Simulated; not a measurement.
**GdAgSe₂: single-point calculation**

- system: GdAgSe₂ (P-3m1, 4 atoms in the cell)
- method: DFT, PBEsol, plane waves, PAW, Ueff = 6 eV on Gd f, spin-polarised

The structure derives from a Materials Project entry. Figures and captions count atoms from 1; the log counts them from 0 in places.

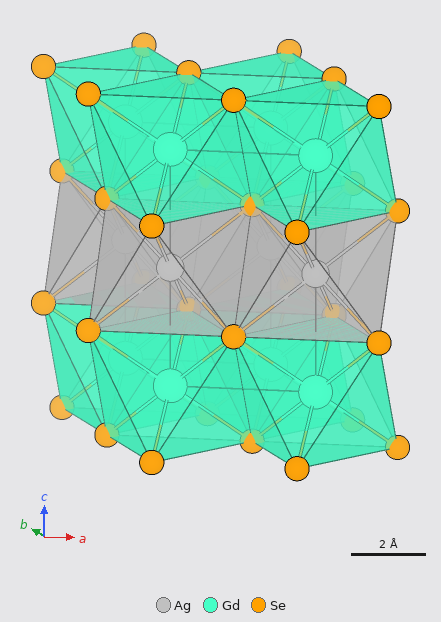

The structure as given in the input (polyhedral view of the cell of the calculation, seen slightly off an axis; polyhedra are completed across the faces of the cell). An atom can appear more than once, as a periodic image.

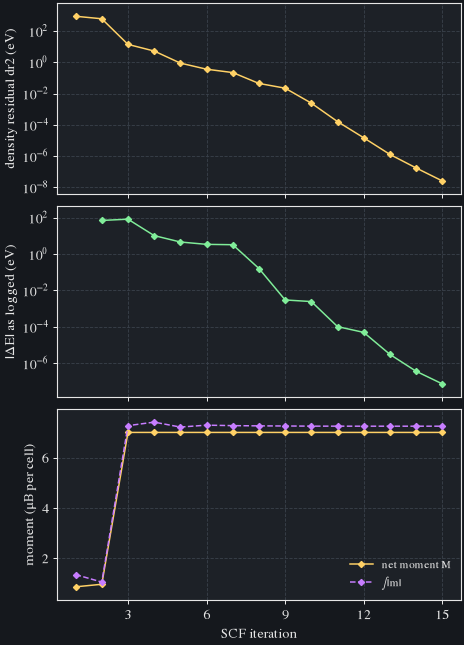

Convergence of the self-consistent field: density residual dr2, size of the energy change and magnetic moment against the SCF iteration. The residual falls at every step. The net moment goes from 0.9 to 7.0 μB per cell.

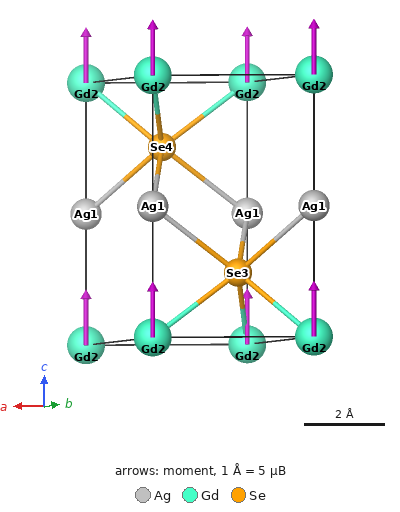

Magnetic moments of the sites as pink arrows (ball-and-stick view of the cell of the calculation, seen at an oblique angle; atoms are numbered from 1 in the order of the input); small moments hardly show. The run is collinear, so the axis drawn is arbitrary. Site moments: Gd2 (7.01 μB). They are counted near the atoms and needn't add up to the moment of the cell.

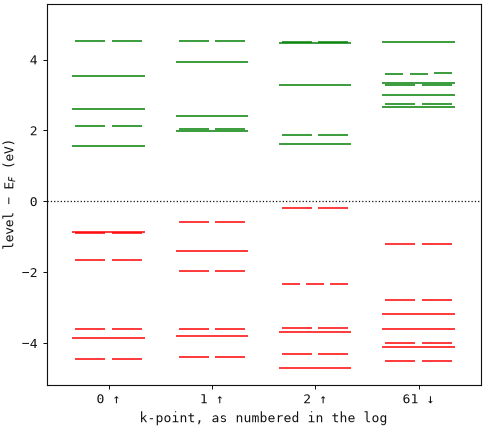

Kohn–Sham levels near the Fermi level (dotted) at the few k-points that the log prints; levels within 0.02 eV of each other stand side by side. Among these points the highest filled and lowest empty levels are 1.76 eV apart; the gap on the full mesh, 0.52 eV, has an edge at a point that isn't printed.

These pictures come from the run below.

### The input
```yaml
crystal:
  lattice:
    - [4.0524596864, 2.8e-09, 0.0]
    - [-2.0262298457, 3.5095330348, 0.0]
    - [0.0, 0.0, 6.5649635499]
  atoms:
    - { symbol: Ag, position: [0.0, 0.0, 0.5] }
    - { symbol: Gd, position: [0.0, 0.0, 0.0], spin: 7.71 }
    - { symbol: Se, position: [0.3333333333, 0.6666666667, 0.2552114455] }
    - { symbol: Se, position: [0.6666666667, 0.3333333333, 0.7447885545] }
basis:
  ecutwfc: 420
  ecutrho_ratio: 9
kpoints:
  mp_grid: { grid: [9, 9, 6] }
hamiltonian:
  xc: pbesol
  hubbard: { sites: [{ species: Gd, l: f, u_eff: 6.0 }] }
scf:
  occupations: { method: tetrahedron_uncorrected }
  lower_state_search: "off"
output:
  forces: true
  eigenvalues: true
  stress: true
magnetization:
  spin_polarized: true
```

Run as:
```bash
dft run input.yaml --threads 8 --pin off --max-ram 14336MiB --backend cpu --events-out ev --progress --plain --runs-dir out
```

### The program's output
```
Ag: projections on atomic orbitals take those of the free atom [Ar 3d10] 4s2 4p6 4d10 5s1, of charge +0.00 (hamiltonian.pseudopotentials.projection_atoms); the dataset's partial waves leave at most 1.2e-5 of an orbital's norm unspanned inside its sphere
Gd: projections on atomic orbitals take those of the free atom [Kr 4d10] 4f7 5s2 5p6 5d1 6s2, of charge +0.00 (hamiltonian.pseudopotentials.projection_atoms); the dataset's partial waves leave at most 2.5e-4 of an orbital's norm unspanned inside its sphere
Se: projections on atomic orbitals take those of the free atom [Ar] 3d10 4s2 4p4, of charge +0.00 (hamiltonian.pseudopotentials.projection_atoms); the dataset's partial waves leave at most 2.3e-6 of an orbital's norm unspanned inside its sphere
Engine: dft, x86_64-unknown-linux-gnu
Pseudopotentials: kind: paw
Pseudopotential: Ag, paw, valence charge 19, recommended cutoff 420 eV (normal), Ag.paw
Pseudopotential: Gd, paw, valence charge 18, recommended cutoff 420 eV (normal), Gd.paw
Pseudopotential: Se, paw, valence charge 16, recommended cutoff 420 eV (normal), Se.paw
Functional definition: PBEsol
  exchange = pbesol_x
  correlation = pbesol_c
Crystal: 4 atoms, lattice volume = 93.368 Å³
Basis set: ecut = 420 eV, 1809 PW (Γ), exchange–correlation on 90×90×144 points (8 copies of the dense FFT grid, shifted against one another)
Bands: 47, of which v1, the nominal top of the filled ones, is band 35 counted from 1 (34 counted from 0)
Symmetry: 12 space group operations
Space group: P-3m1 (ITA 164), of the structure as read, at distance tolerance 4.5e-5 Å
Magnetic group: BNS 164.85 (UNI 1315), of the structure as read, at distance tolerance 4.5e-5 Å
k-points: 62 of 486
Non-local potential: Ag, projectors of the file, l = 0: 3, l = 1: 2, l = 2: 2, l = 3: 1
Non-local potential: Gd, projectors of the file, l = 0: 3, l = 1: 2, l = 2: 2, l = 3: 3
Non-local potential: Se, projectors of the file, l = 0: 2, l = 1: 2, l = 2: 3, l = 3: 1
PAW form: soft (Blöchl's): semilocal exchange-correlation on the pseudo side does not see the compensation charge
PAW frozen core: Ag, regenerated for the run's functional, and the local potential with it (the file was generated under x = pbe(κ = 0.804, μ = 0.2195149727645171), c = pbe(β = 0.06672455060314922))
PAW frozen core: Gd, regenerated for the run's functional, and the local potential with it (the file was generated under x = pbe(κ = 0.804, μ = 0.2195149727645171), c = pbe(β = 0.06672455060314922))
PAW frozen core: Se, regenerated for the run's functional, and the local potential with it (the file was generated under x = pbe(κ = 0.804, μ = 0.2195149727645171), c = pbe(β = 0.06672455060314922))
PAW one-centre angular grid: Ag, 590 points (default); XC on 64 Gauss nodes
PAW one-centre angular grid: Gd, 590 points (default); XC on 64 Gauss nodes
PAW one-centre angular grid: Se, 590 points (default); XC on 64 Gauss nodes
Initial density: superposition of atomic densities (chi_scale 0.1, normalization cell, long waves kept (reshape's long-wave potential 0.08 eV rms))
Starting moments: Σ|m| = 7.71 μB on 1 of 4 sites
Initial wavefunctions: pseudopotential atomic-orbital guess
Functional: x = pbesol(κ = 0.804, μ = 0.12345679012345678), c = pbesol(β = 0.046)
SCF iter   1: F=—  HF=-27614.277626 eV  |F-HF|=—  |Δ(HF+E_count)|=         —  Δρ=5.30e-1 (↑2.18e-1 ↓5.30e-1)  dr2=8.74e2  dr2_m=3.03e1  M=0.854 μB ∫|m|=1.342 μB  β_m=0.30  ethr=3.10e-3  ⟨swp⟩=5.8  Hψ=19834  notcnv=0
preconditioner: auto → Kerker (q_TF=auto, 2.594 Å⁻¹)  [metal: no gap  n_scr=22 (ndim 8)  ℏωp=23.1 eV  f_vac=0.007]
spin=Collinear: Kerker preconditioning applied to the charge; magnetization (m = ρ↑ − ρ↓) channel mixes plain (no charge-response kernel on spin).
SCF iter   2: F=—  HF=-27684.388201 eV  |F-HF|=—  |Δ(HF+E_count)|=    7.01e1  Δρ=5.23e-1 (↑5.23e-1 ↓2.94e-1)  dr2=6.04e2  dr2_m=1.35e1  M=0.956 μB ∫|m|=1.043 μB  β_m=0.30  ethr=3.10e-3  ⟨swp⟩=9.4  Hψ=19984  notcnv=0  defer=688
SCF iter   3: F=—  HF=-27602.325861 eV  |F-HF|=—  |Δ(HF+E_count)|=    8.21e1  Δρ=2.65e-1 (↑1.72e-1 ↓2.65e-1)  dr2=1.39e1  dr2_m=3.87e1  M=7.000 μB ∫|m|=7.269 μB  β_m=1.00  ethr=3.10e-3  ⟨swp⟩=5.0  Hψ=17171  notcnv=0  defer=428
SCF iter   4: F=—  HF=-27592.055522 eV  |F-HF|=—  |Δ(HF+E_count)|=    1.03e1  Δρ=5.95e-2 (↑2.93e-2 ↓5.95e-2)  dr2=5.24e0  dr2_m=5.54e-1  M=7.000 μB ∫|m|=7.410 μB  β_m=1.00  ethr=3.10e-3  ⟨swp⟩=4.6  Hψ=16123  notcnv=0  defer=399
SCF iter   5: F=—  HF=-27596.644953 eV  |F-HF|=—  |Δ(HF+E_count)|=    4.59e0  Δρ=1.37e-2 (↑1.36e-2 ↓1.37e-2)  dr2=8.84e-1  dr2_m=1.30e-2  M=7.000 μB ∫|m|=7.213 μB  β_m=0.30  ethr=3.10e-3  ⟨swp⟩=4.3  Hψ=15306  notcnv=0  defer=487
Mixer restart at iter 5: flushing history
spin-set hold released at iteration 5 (site moments contracting): the magnetisation degrees of freedom join the quasi-Newton model from the next iteration; the mixer history was flushed
SCF iter   6: F=—  HF=-27600.059819 eV  |F-HF|=—  |Δ(HF+E_count)|=    3.41e0  Δρ=1.01e-2 (↑7.47e-3 ↓1.01e-2)  dr2=3.61e-1  dr2_m=6.61e-3  M=7.000 μB ∫|m|=7.289 μB  β_m=0.63  ethr=1.28e-3  ⟨swp⟩=3.2  Hψ=11261  notcnv=0  defer=450
SCF iter   7: F=—  HF=-27603.324412 eV  |F-HF|=—  |Δ(HF+E_count)|=    3.26e0  Δρ=7.19e-3 (↑5.49e-3 ↓7.19e-3)  dr2=2.20e-1  dr2_m=1.26e-3  M=7.000 μB ∫|m|=7.270 μB  β_m=0.54  ethr=5.23e-4  ⟨swp⟩=3.4  Hψ=10816  notcnv=0  defer=450
SCF iter   8: F=—  HF=-27603.163694 eV  |F-HF|=—  |Δ(HF+E_count)|=   1.61e-1  Δρ=3.17e-3 (↑2.10e-3 ↓3.17e-3)  dr2=4.44e-2  dr2_m=3.71e-3  M=7.000 μB ∫|m|=7.261 μB  β_m=0.67  ethr=3.19e-4  ⟨swp⟩=4.3  Hψ=12149  notcnv=0  defer=419
SCF iter   9: F=—  HF=-27603.160678 eV  |F-HF|=—  |Δ(HF+E_count)|=   3.02e-3  Δρ=1.40e-3 (↑1.26e-3 ↓1.40e-3)  dr2=2.21e-2  dr2_m=4.81e-4  M=7.000 μB ∫|m|=7.256 μB  β_m=0.83  ethr=6.43e-5  ⟨swp⟩=3.1  Hψ=8828  notcnv=0  defer=409
SCF iter  10: F=—  HF=-27603.158206 eV  |F-HF|=—  |Δ(HF+E_count)|=   2.47e-3  Δρ=5.71e-4 (↑5.71e-4 ↓3.66e-4)  dr2=2.44e-3  dr2_m=6.88e-5  M=7.000 μB ∫|m|=7.250 μB  β_m=0.92  ethr=3.21e-5  ⟨swp⟩=3.3  Hψ=9276  notcnv=0  defer=409
SCF iter  11: F=—  HF=-27603.158102 eV  |F-HF|=—  |Δ(HF+E_count)|=   1.04e-4  Δρ=1.59e-4 (↑1.46e-4 ↓1.59e-4)  dr2=1.62e-4  dr2_m=1.04e-6  M=7.000 μB ∫|m|=7.249 μB  β_m=0.87  ethr=3.53e-6  ⟨swp⟩=3.6  Hψ=9285  notcnv=0  defer=402
SCF iter  12: F=—  HF=-27603.158052 eV  |F-HF|=—  |Δ(HF+E_count)|=   5.01e-5  Δρ=6.70e-5 (↑6.07e-5 ↓6.70e-5)  dr2=1.49e-5  dr2_m=7.86e-8  M=7.000 μB ∫|m|=7.248 μB  β_m=0.89  ethr=2.35e-7  ⟨swp⟩=3.8  Hψ=12409  notcnv=0  defer=398
SCF iter  13: F=—  HF=-27603.158055 eV  |F-HF|=—  |Δ(HF+E_count)|=   3.10e-6  Δρ=2.41e-5 (↑2.01e-5 ↓2.41e-5)  dr2=1.29e-6  dr2_m=2.50e-8  M=7.000 μB ∫|m|=7.248 μB  β_m=0.82  ethr=2.16e-8  ⟨swp⟩=3.5  Hψ=12029  notcnv=0  defer=398
SCF iter  14: F=—  HF=-27603.158055 eV  |F-HF|=—  |Δ(HF+E_count)|=   3.67e-7  Δρ=7.71e-6 (↑7.14e-6 ↓7.71e-6)  dr2=1.76e-7  dr2_m=4.96e-9  M=7.000 μB ∫|m|=7.248 μB  β_m=0.85  ethr=1.87e-9  ⟨swp⟩=3.3  Hψ=11774  notcnv=0  defer=398
SCF iter  15: F=-27603.158055 eV  HF=-27603.158055 eV  |F-HF|=2.46e-8  |Δ(HF+E_count)|=   7.46e-8  Δρ=2.75e-6 (↑2.75e-6 ↓2.67e-6)  dr2=2.60e-8  dr2_m=9.84e-11  M=7.000 μB ∫|m|=7.248 μB  ethr=1.45e-10  ⟨swp⟩=9.9  Hψ=25525  notcnv=0
SCF 1 converged in 15 iterations: F = -27603.158055 eV  dr2 = 2.60e-8
  greatest PAW one-centre occupation: 1.001 electrons in one spin orbital (limit 2), on the Ag atom at site 0 (counted from 0), in its partial waves of l = 0
SCF converged after 15 iterations
Magnetization: 7.0000 μB (38.0000 up, 31.0000 down)
Absolute magnetization: 7.2431 μB (∫|ρ↑−ρ↓|, with the PAW one-centre terms)
Spin contamination: 0.0148 ħ² per cell (⟨S²⟩ above its minimum at these occupations)
Per-site moments (μB) at R_I (Å): [(-0.01272924894318734, 1.1708521641046756), (7.009111637524352, 1.187060670548577), (-0.04380879355896217, 1.1708521641046756), (-0.04380879355896145, 1.1708521641046756)]
Free energy (F): -27603.158055 eV
Harris-Foulkes:  -27603.158055 eV  (|F-HF|=2.46e-8)
Internal energy: -27603.158055 eV  (E = F + TS)
E sigma→0 (E₀):  -27603.158055 eV
Fermi energy:    11.638199 eV
--- Per-component energies (eV) ---
  E_band       = -1041.264002
  E_kinetic    = 1172.138728
  E_local      = -9284.167223  (includes V_loc(G=0)·N_el)
  E_nonlocal   = -812.329469
  E_hartree    = 4335.384882
  E_xc         = -623.641260
  E_vxc        = -685.093222  (∫ρ·V_xc dr)
  E_hubbard    = 0.116493  (on-site DFT+U / exact-exchange correction)
  E_vhub       = -20.865619  (the Hubbard potential's part of the band-sum identity)
  E_paw        = -13917.318578  (= ΣΔE_a)
  E_vpaw       = -81.715941  (= ΣTr[D̂ρ^β])
  E_aug_tail   = 0.000007  (compensation charges beyond the density's cutoff)
  E_ewald      = -8476.342446
  E_core_change = 3.000811  (= ΣΔE_core)
  E_smearing   = -0.000000  (= −TS)
  E_closure    = 0.000000  (closes the sum)
  Σ components = -27603.158055   (vs F -27603.158055, Δ=0.00e0)
--- Forces (eV/Å), atoms counted from 1 ---
  atom   1  Ag     0.00000000     0.00000000     0.00000000
  atom   2  Gd     0.00000000     0.00000000     0.00000000
  atom   3  Se     0.00000000     0.00000000     0.00470324
  atom   4  Se    -0.00000000    -0.00000000    -0.00470324
  max |Σ_I F_I| component: 8.10e-18 eV/Å
--- Stress (GPa, compression-positive) ---
       -0.046204       0.000000      -0.000000
        0.000000      -0.046204       0.000000
       -0.000000       0.000000       0.030157
  P = ⅓ Tr σ = -0.0208 GPa (-0.208 kbar)
--- Band table (eV; the first three rows and the last of 124) ---
  k-point 0 ↑: bands = ["-79.3741", "-42.9708", "-42.8767", "-42.8767", "-35.5510", "-35.5510", "-35.5508", "-35.5508", "-35.5481", "-35.5480", "-35.5436", "-35.5436", "-35.5435", "-35.5435", "-33.6014", "-11.0695", "-10.9023", "-10.9023", "-1.6285", "-0.5993", "3.6844", "3.6865", "3.6865", "3.7123", "3.7223", "3.7223", "3.7458", "6.2748", "7.1939", "7.1939", "7.7927", "8.0433", "8.0433", "9.9773", "9.9773", "10.7389", "10.7389", "10.7752", "13.2140", "13.7731", "13.7731", "14.2332", "15.1697", "16.1663", "16.1663", "18.3609", "18.3609"]
  k-point 1 ↑: bands = ["-79.3741", "-42.9708", "-42.8767", "-42.8767", "-35.5510", "-35.5510", "-35.5508", "-35.5508", "-35.5481", "-35.5480", "-35.5436", "-35.5436", "-35.5435", "-35.5435", "-33.6014", "-11.0706", "-10.9024", "-10.9024", "-1.5701", "-0.6783", "3.6826", "3.6859", "3.6859", "3.7039", "3.7218", "3.7218", "3.7458", "6.4579", "7.2362", "7.2362", "7.8407", "8.0489", "8.0489", "9.6824", "9.6824", "10.2287", "11.0452", "11.0452", "13.6135", "13.6855", "13.6855", "14.0413", "15.5570", "16.1515", "16.1515", "18.6350", "18.6350"]
  k-point 2 ↑: bands = ["-79.3741", "-42.9708", "-42.8767", "-42.8767", "-35.5510", "-35.5510", "-35.5508", "-35.5508", "-35.5481", "-35.5480", "-35.5436", "-35.5436", "-35.5435", "-35.5435", "-33.6014", "-11.0730", "-10.9024", "-10.9024", "-1.4083", "-0.8802", "3.6757", "3.6849", "3.6849", "3.6921", "3.7211", "3.7211", "3.7458", "6.9266", "7.3314", "7.3314", "7.9404", "8.0612", "8.0612", "9.2947", "9.2947", "9.3046", "11.4588", "11.4588", "13.2577", "13.5011", "13.5011", "14.9318", "16.0976", "16.1410", "16.1410", "18.4651", "19.3228"]
  k-point 61 ↓: bands = ["-79.3839", "-42.9809", "-42.8874", "-42.8874", "-35.5589", "-35.5586", "-35.5585", "-35.5585", "-35.5555", "-35.5555", "-35.5515", "-35.5515", "-35.5514", "-35.5514", "-30.5122", "-8.8758", "-8.8758", "-8.7805", "-0.6998", "-0.6998", "7.1287", "7.1287", "7.5416", "7.6469", "7.6469", "8.0373", "8.4729", "8.8494", "8.8494", "10.4369", "10.4369", "14.3084", "14.3754", "14.3754", "14.6411", "14.9185", "14.9185", "14.9706", "15.2449", "15.2449", "15.2588", "16.1291", "17.6699", "17.6699", "18.4655", "18.4655", "19.3092"]
Occupation matrices written to [file]
```

### Summary

| quantity | value |
| --- | --- |
| outcome | converged |
| space group (tolerance 0.01 Å) | P-3m1 (164) |
| electrons treated | 69 |
| free energy | −27603.1581 eV |
| Fermi energy | 11.638 eV |
| gap on the k-point mesh | 0.52 eV |
| net moment of the cell | 7.00 μB |
| integrated absolute moment | 7.24 μB |
| pressure | −0.02 GPa |
| largest force (length of the vector) | 0.005 eV/Å |
| hardware | 8 threads of Intel Xeon (Granite Rapids), 32 GiB of memory available, shared host |
| wall time | 6.6 s (CPU time 44 s) |
| peak memory | 1.1 GiB |

### Remarks

Settings chosen away from the usual ones: scf.occupations.width removed; scf.occupations.method set to tetrahedron_uncorrected (from gaussian); basis.ecutrho_ratio set to 9. DFT+U on an f shell has many self-consistent states, and spin–orbit coupling is left out here.
